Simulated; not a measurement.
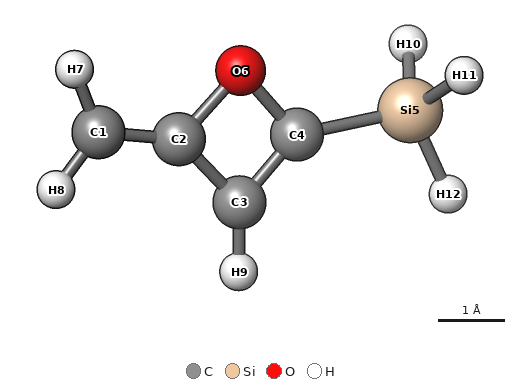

The input geometry (ball-and-stick view, seen at a tilt; atoms are numbered from 1 in the order of the input). Bond lengths as drawn: C–C 1.34 to 1.47 Å, C–H 1.09 to 1.10 Å, C–O 1.42 to 1.43 Å, C–Si 1.88 Å and H–Si 1.50 Å.

Geometry relaxation, with input and output: C₄H₆OSi

The run: geometry relaxation of C₄H₆OSi, SMILES C=C1C=C([SiH3])O1. Method and program: RKS PBE0-D4/def2-TZVP.

The geometry: PBE-D4/def2-SVP start. Figures and captions count atoms from 1; the log counts them from 0 in places.

## Input file
```yaml
crystal:
  periodic: [false, false, false]
  atoms:
    - {symbol: C, position_ang: [-1.993754, -0.895001, 1.611259]}
    - {symbol: C, position_ang: [-0.955787, -0.495478, 0.864379]}
    - {symbol: C, position_ang: [0.504443, -0.612703, 0.751014]}
    - {symbol: C, position_ang: [0.393745, 0.197949, -0.348852]}
    - {symbol: Si, position_ang: [1.457534, 1.004704, -1.667476]}
    - {symbol: O, position_ang: [-1.024641, 0.344861, -0.283571]}
    - {symbol: H, position_ang: [-3.015352, -0.575312, 1.361195]}
    - {symbol: H, position_ang: [-1.828140, -1.546415, 2.479853]}
    - {symbol: H, position_ang: [1.306096, -1.117157, 1.297474]}
    - {symbol: H, position_ang: [1.057414, 0.512513, -3.030229]}
    - {symbol: H, position_ang: [1.293358, 2.498011, -1.622482]}
    - {symbol: H, position_ang: [2.882084, 0.629028, -1.378665]}
basis:
  gaussian: {orbitals: def2-TZVP}
hamiltonian: {xc: pbe0, dispersion: d4}
relax: {f_tol: 0.005, max_steps: 150}
```

Launch command:
```bash
dft run in.yaml --threads 4 --pin off --events-out ev --progress --plain --max-ram 10444MiB
```

## What the program printed
```
Functional definition: PBE0
  name "PBE0"
  cite "Adamo & Barone, J. Chem. Phys. 110, 6158 (1999) doi:10.1063/1.478522"
  cite "Perdew, Burke & Ernzerhof, Phys. Rev. Lett. 77, 3865 (1996) doi:10.1103/PhysRevLett.77.3865"
  parent pbe
  parameter a = 0.25
  parameter kappa = 0.804
  parameter beta = 0.06672455060314922
  exchange = (1 - a)*pbe_x(kappa = kappa, mu = beta*pi^2/3) + a*exact_x
  correlation = pbe_c(beta = beta)
1403 factors; their error is unknown
mean field evaluation 1: about -14153.1168 eV, gradient 5.3e1 eV
mean field evaluation 2: about -14151.3735 eV, gradient 5.7e1 eV
mean field evaluation 4: about -14159.4379 eV, gradient 5.5e0 eV
mean field evaluation 8: about -14159.5375 eV, gradient 5.4e-1 eV
mean field evaluation 16: about -14159.5378 eV, gradient 5.4e-5 eV
mean field -14159.53783565 eV, -520.3534177808 hartree, gradient 2.7e-5 eV, S^2 0.000000; 0 other end points of the search recorded, 0 dependent functions left out
the calculation of the forces begins
reference -14159.53787157 eV, -520.3534191007 hartree; 26, 26 occupied and 202, 202 virtual orbitals, 1403 factors
relax step   1: F+E_penalty+E_count = -14159.76133356 eV  Δ(F+E_penalty+E_count) = +0.000e0 eV  max|allowed force component| = 6.737e-1 eV/Å  Δτ_max = 0.0000 Å  (31 SCF iters, accepted)
these checks for a lower state are left out or cut short: starts, cluster_reference, orbital_swaps, neighbouring_geometries, increment
1403 factors; their error is unknown
mean field -14159.59642570 eV, -520.3555709254 hartree, gradient 1.9e-5 eV, S^2 0.000000; 0 other end points of the search recorded, 0 dependent functions left out
the calculation of the forces begins
reference -14159.59646147 eV, -520.3555722396 hartree; 26, 26 occupied and 202, 202 virtual orbitals, 1403 factors
relax step   2: F+E_penalty+E_count = -14159.82064000 eV  Δ(F+E_penalty+E_count) = -5.931e-2 eV  max|allowed force component| = 2.214e-1 eV/Å  Δτ_max = 0.0304 Å  (34 SCF iters, accepted)
these checks for a lower state are left out or cut short: starts, cluster_reference, orbital_swaps, neighbouring_geometries, increment
1403 factors; their error is unknown
mean field evaluation 32: about -14159.6011 eV, gradient 1.8e-5 eV
mean field -14159.60112339 eV, -520.3557435624 hartree, gradient 1.8e-5 eV, S^2 0.000000; 0 other end points of the search recorded, 0 dependent functions left out
the calculation of the forces begins
reference -14159.60115908 eV, -520.3557448736 hartree; 26, 26 occupied and 202, 202 virtual orbitals, 1403 factors
relax step   3: F+E_penalty+E_count = -14159.82541944 eV  Δ(F+E_penalty+E_count) = -4.779e-3 eV  max|allowed force component| = 3.860e-2 eV/Å  Δτ_max = 0.0108 Å  (33 SCF iters, accepted)
these checks for a lower state are left out or cut short: starts, cluster_reference, orbital_swaps, neighbouring_geometries, increment
1403 factors; their error is unknown
mean field -14159.60116548 eV, -520.3557451089 hartree, gradient 1.8e-5 eV, S^2 0.000000; 0 other end points of the search recorded, 0 dependent functions left out
the calculation of the forces begins
reference -14159.60120116 eV, -520.3557464201 hartree; 26, 26 occupied and 202, 202 virtual orbitals, 1403 factors
relax step   4: F+E_penalty+E_count = -14159.82545144 eV  Δ(F+E_penalty+E_count) = -3.201e-5 eV  max|allowed force component| = 3.094e-2 eV/Å  Δτ_max = 0.0045 Å  (34 SCF iters, accepted)
these checks for a lower state are left out or cut short: starts, cluster_reference, orbital_swaps, neighbouring_geometries, increment
1403 factors; their error is unknown
mean field -14159.60124007 eV, -520.3557478501 hartree, gradient 1.8e-5 eV, S^2 0.000000; 0 other end points of the search recorded, 0 dependent functions left out
the calculation of the forces begins
reference -14159.60127574 eV, -520.3557491611 hartree; 26, 26 occupied and 202, 202 virtual orbitals, 1403 factors
relax step   5: F+E_penalty+E_count = -14159.82550641 eV  Δ(F+E_penalty+E_count) = -5.496e-5 eV  max|allowed force component| = 3.015e-2 eV/Å  Δτ_max = 0.0056 Å  (33 SCF iters, accepted)
these checks for a lower state are left out or cut short: starts, cluster_reference, orbital_swaps, neighbouring_geometries, increment
1403 factors; their error is unknown
mean field -14159.60128258 eV, -520.3557494123 hartree, gradient 1.8e-5 eV, S^2 0.000000; 0 other end points of the search recorded, 0 dependent functions left out
the calculation of the forces begins
reference -14159.60131825 eV, -520.3557507233 hartree; 26, 26 occupied and 202, 202 virtual orbitals, 1403 factors
relax step   6: F+E_penalty+E_count = -14159.82554914 eV  Δ(F+E_penalty+E_count) = -4.274e-5 eV  max|allowed force component| = 9.831e-3 eV/Å  Δτ_max = 0.0017 Å  (34 SCF iters, accepted)
these checks for a lower state are left out or cut short: starts, cluster_reference, orbital_swaps, neighbouring_geometries, increment
1403 factors; their error is unknown
mean field -14159.60129746 eV, -520.3557499593 hartree, gradient 1.8e-5 eV, S^2 0.000000; 0 other end points of the search recorded, 0 dependent functions left out
the calculation of the forces begins
reference -14159.60133314 eV, -520.3557512703 hartree; 26, 26 occupied and 202, 202 virtual orbitals, 1403 factors
relax step   7: F+E_penalty+E_count = -14159.82556078 eV  Δ(F+E_penalty+E_count) = -1.164e-5 eV  max|allowed force component| = 4.398e-3 eV/Å  Δτ_max = 0.0022 Å  (34 SCF iters, accepted)
1403 factors; their error is unknown
mean field evaluation 64: about -14159.6013 eV, gradient 2.9e-4 eV
```

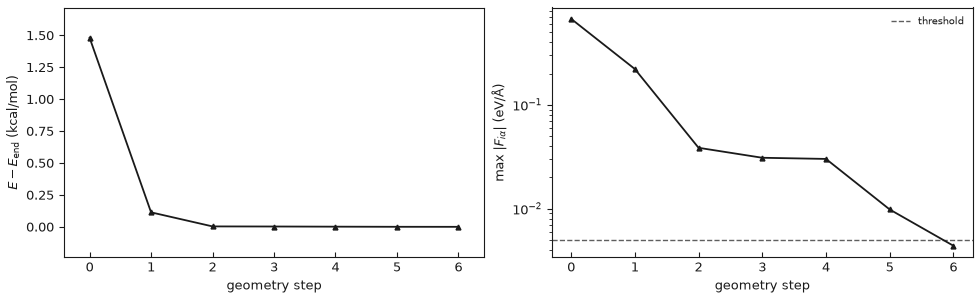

Progress of the relaxation, step by step (the first geometry is step 0 here and step 1 in the log).

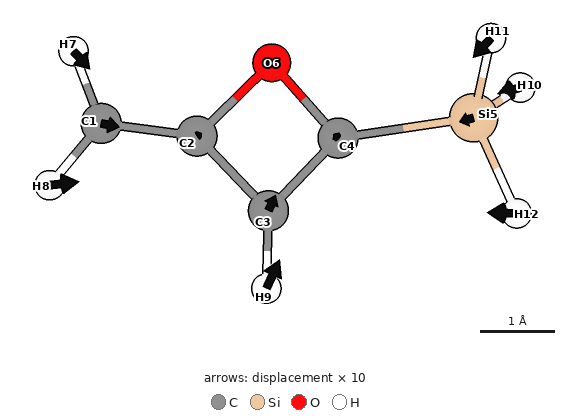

The starting structure with the displacements as black arrows, magnified 10 times (ball-and-stick view, seen at a tilt). The two geometries are laid on each other by the best rigid fit. The largest moves after the best rigid fit, 0.044 Å, are those of H9 and H12. Largest moves by element: H 0.044 Å, C 0.027 Å, Si 0.021 Å, O 0.007 Å. Among the contacts that change: C3–C4 1.371 → 1.348 Å, C1–C2 1.340 → 1.319 Å, Si5–H10 1.503 → 1.484 Å, C3–H9 1.093 → 1.076 Å. Over 6 geometry steps the energy falls by 1.48 kcal/mol. The largest force component goes from 0.67 to 0.0044 eV/Å. (Atoms are counted from 1 in the order of the input.)

```
mean field -14159.60129746 eV, -520.3557499593 hartree, gradient 1.8e-5 eV, S^2 0.000000; 1 other end points of the search recorded, 0 dependent functions left out
the calculation of the forces begins
reference -14159.60133314 eV, -520.3557512703 hartree; 26, 26 occupied and 202, 202 virtual orbitals, 1403 factors
Total energy: -14159.82559645 eV, -520.3639927952 hartree
Atom 0 at    -1.972235    -0.888778     1.596738 Å, force     0.000432    -0.000688     0.000390 eV/Å
Atom 1 at    -0.954838    -0.491561     0.857267 Å, force     0.000989    -0.000902     0.004398 eV/Å
Atom 2 at     0.495695    -0.596398     0.735342 Å, force    -0.000756     0.001647    -0.002077 eV/Å
Atom 3 at     0.384492     0.198093    -0.347915 Å, force    -0.001187     0.000497     0.001677 eV/Å
Atom 4 at     1.447995     0.994231    -1.651641 Å, force     0.002549    -0.000381    -0.000682 eV/Å
Atom 5 at    -1.022208     0.338526    -0.282987 Å, force    -0.002584    -0.000099    -0.003590 eV/Å
Atom 6 at    -2.981710    -0.581713     1.356450 Å, force     0.001409     0.000404    -0.000698 eV/Å
Atom 7 at    -1.802440    -1.527430     2.452489 Å, force    -0.000748    -0.000010    -0.000127 eV/Å
Atom 8 at     1.290637    -1.086445     1.269609 Å, force     0.000749    -0.000414    -0.000154 eV/Å
Atom 9 at     1.048694     0.508134    -2.996047 Å, force    -0.000659     0.001343     0.000610 eV/Å
Atom 10 at     1.293361     2.469442    -1.598242 Å, force    -0.000138    -0.000850    -0.000268 eV/Å
Atom 11 at     2.849556     0.608899    -1.357164 Å, force    -0.000058    -0.000548     0.000522 eV/Å
Dipole moment:     0.189903    -0.125444     0.139110 e Å
```

## Trajectory as extended XYZ (Å, eV, eV/Å), 7 frames, from step=1 to step=7
```
12
Properties=species:S:1:pos:R:3:forces:R:3 step=1 energy=-14159.76133
C    -1.9938   -0.8950    1.6113    0.4752   0.1970  -0.3624
C    -0.9558   -0.4955    0.8644   -0.5950  -0.1893   0.3740
C     0.5044   -0.6127    0.7510   -0.1813   0.5081  -0.6653
C     0.3937    0.1979   -0.3489   -0.0952  -0.4733   0.6737
Si    1.4575    1.0047   -1.6675    0.0459   0.0268  -0.0476
O    -1.0246    0.3449   -0.2836    0.5517  -0.3765   0.4101
H    -3.0154   -0.5753    1.3612    0.5535  -0.1713   0.1339
H    -1.8281   -1.5464    2.4799   -0.0780   0.3529  -0.4727
H     1.3061   -1.1172    1.2975   -0.4575   0.2975  -0.3261
H     1.0574    0.5125   -3.0302    0.0723   0.0918   0.3147
H     1.2934    2.4980   -1.6225    0.0242  -0.3337   0.0130
H     2.8821    0.6290   -1.3787   -0.3159   0.0701  -0.0453
12
Properties=species:S:1:pos:R:3:forces:R:3 step=2 energy=-14159.82064
C    -1.9779   -0.8893    1.6002    0.1043   0.0437  -0.0758
C    -0.9542   -0.4934    0.8608   -0.1100  -0.0002   0.0095
C     0.4985   -0.6038    0.7399   -0.0547   0.1696  -0.2173
C     0.3910    0.1971   -0.3474   -0.0896  -0.1525   0.2214
Si    1.4523    0.9985   -1.6578   -0.0281  -0.0240   0.0385
O    -1.0208    0.3415   -0.2822    0.2024  -0.1228   0.1378
H    -2.9885   -0.5746    1.3555    0.1405  -0.0502   0.0409
H    -1.8114   -1.5326    2.4585   -0.0286   0.0918  -0.1209
H     1.2925   -1.1004    1.2776   -0.1028   0.0726  -0.0798
H     1.0496    0.5045   -3.0029    0.0247   0.0301   0.0694
H     1.2854    2.4765   -1.6042    0.0130  -0.0777  -0.0068
H     2.8604    0.6210   -1.3641   -0.0711   0.0196  -0.0170
12
Properties=species:S:1:pos:R:3:forces:R:3 step=3 energy=-14159.82542
C    -1.9728   -0.8877    1.5965    0.0056  -0.0036  -0.0007
C    -0.9535   -0.4927    0.8589    0.0007   0.0386  -0.0266
C     0.4964   -0.5997    0.7363    0.0146  -0.0257   0.0206
C     0.3883    0.1959   -0.3457   -0.0384   0.0335  -0.0198
Si    1.4483    0.9945   -1.6519   -0.0046  -0.0078   0.0115
O    -1.0192    0.3411   -0.2800    0.0268  -0.0258   0.0051
H    -2.9801   -0.5764    1.3539   -0.0096   0.0002   0.0032
H    -1.8065   -1.5281    2.4513   -0.0031  -0.0057   0.0066
H     1.2892   -1.0929    1.2706    0.0073  -0.0023  -0.0012
H     1.0489    0.5051   -2.9947   -0.0025  -0.0031  -0.0045
H     1.2856    2.4685   -1.6007   -0.0003   0.0056   0.0025
H     2.8524    0.6174   -1.3605    0.0034  -0.0039   0.0034
12
Properties=species:S:1:pos:R:3:forces:R:3 step=4 energy=-14159.82545
C    -1.9723   -0.8868    1.5968    0.0040   0.0000   0.0004
C    -0.9533   -0.4916    0.8586   -0.0082  -0.0139  -0.0309
C     0.4966   -0.6001    0.7353    0.0117   0.0038   0.0232
C     0.3876    0.1970   -0.3460   -0.0227  -0.0071  -0.0240
Si    1.4480    0.9949   -1.6513    0.0009  -0.0033   0.0045
O    -1.0197    0.3377   -0.2828    0.0131   0.0149   0.0204
H    -2.9802   -0.5763    1.3545   -0.0040  -0.0009   0.0022
H    -1.8058   -1.5270    2.4519   -0.0010   0.0009   0.0045
H     1.2900   -1.0931    1.2690    0.0038   0.0037   0.0014
H     1.0486    0.5049   -2.9941   -0.0001   0.0009  -0.0021
H     1.2858    2.4691   -1.5994    0.0017   0.0021  -0.0007
H     2.8517    0.6164   -1.3585    0.0009  -0.0011   0.0011
12
Properties=species:S:1:pos:R:3:forces:R:3 step=5 energy=-14159.82551
C    -1.9719   -0.8879    1.5969    0.0038  -0.0028   0.0034
C    -0.9548   -0.4909    0.8569   -0.0187   0.0009  -0.0200
C     0.4947   -0.5976    0.7348    0.0234  -0.0009   0.0098
C     0.3852    0.1978   -0.3477   -0.0067   0.0013  -0.0158
Si    1.4482    0.9944   -1.6514    0.0069  -0.0031   0.0030
O    -1.0217    0.3391   -0.2846    0.0043  -0.0094   0.0302
H    -2.9814   -0.5807    1.3579   -0.0056   0.0021  -0.0018
H    -1.8008   -1.5272    2.4520   -0.0035   0.0028  -0.0007
H     1.2886   -1.0895    1.2694   -0.0022   0.0056  -0.0037
H     1.0498    0.5065   -2.9952   -0.0010   0.0013  -0.0028
H     1.2907    2.4691   -1.5985    0.0003   0.0023  -0.0013
H     2.8505    0.6117   -1.3565   -0.0009  -0.0001  -0.0001
12
Properties=species:S:1:pos:R:3:forces:R:3 step=6 energy=-14159.82555
C    -1.9722   -0.8884    1.5966    0.0028   0.0001   0.0014
C    -0.9547   -0.4914    0.8571   -0.0080   0.0008  -0.0041
C     0.4954   -0.5972    0.7352    0.0098  -0.0006   0.0024
C     0.3852    0.1978   -0.3477   -0.0042   0.0006  -0.0037
Si    1.4483    0.9942   -1.6515    0.0022   0.0002   0.0003
O    -1.0215    0.3389   -0.2834   -0.0014  -0.0037   0.0076
H    -2.9816   -0.5807    1.3570    0.0001   0.0001  -0.0012
H    -1.8021   -1.5273    2.4522   -0.0022   0.0009  -0.0009
H     1.2897   -1.0883    1.2697    0.0001   0.0017  -0.0017
H     1.0490    0.5076   -2.9957    0.0005  -0.0002   0.0001
H     1.2913    2.4691   -1.5987    0.0013   0.0002   0.0004
H     2.8503    0.6107   -1.3569   -0.0011  -0.0003  -0.0005
12
Properties=species:S:1:pos:R:3:forces:R:3 step=7 energy=-14159.82556
C    -1.9722   -0.8888    1.5967    0.0004  -0.0007   0.0004
C    -0.9548   -0.4916    0.8573    0.0010  -0.0009   0.0044
C     0.4957   -0.5964    0.7353   -0.0008   0.0016  -0.0021
C     0.3845    0.1981   -0.3479   -0.0012   0.0005   0.0017
Si    1.4480    0.9942   -1.6516    0.0025  -0.0004  -0.0007
O    -1.0222    0.3385   -0.2830   -0.0026  -0.0001  -0.0036
H    -2.9817   -0.5817    1.3564    0.0014   0.0004  -0.0007
H    -1.8024   -1.5274    2.4525   -0.0007   0.0000  -0.0001
H     1.2906   -1.0864    1.2696    0.0007  -0.0004  -0.0002
H     1.0487    0.5081   -2.9960   -0.0007   0.0013   0.0006
H     1.2934    2.4694   -1.5982   -0.0001  -0.0008  -0.0003
H     2.8496    0.6089   -1.3572   -0.0001  -0.0005   0.0005
```

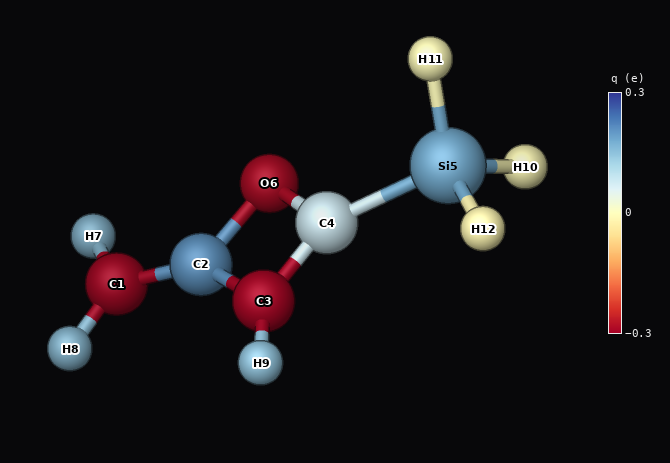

Mulliken charges, as the colour of each atom (ball-and-stick view, seen at a tilt; atoms are numbered from 1 in the order of the input). By element: C −0.29 to +0.20, Si +0.18, O −0.28 and H −0.01 to +0.15 e.

## Summary

```tsv
quantity	value
outcome	converged
total energy	−14159.8256 eV
mean-field energy	−14159.6013 eV
dispersion energy	−0.2243 eV
SCF solution under orbital rotations	stable
largest force (length of the vector) at the end	0.005 eV/Å
dipole moment	1.28 D
hardware	4 threads of Arm Neoverse V1, 23 GiB of memory available, shared host
wall time	36 s (CPU time 2.2 min)
peak memory	0.65 GiB
```
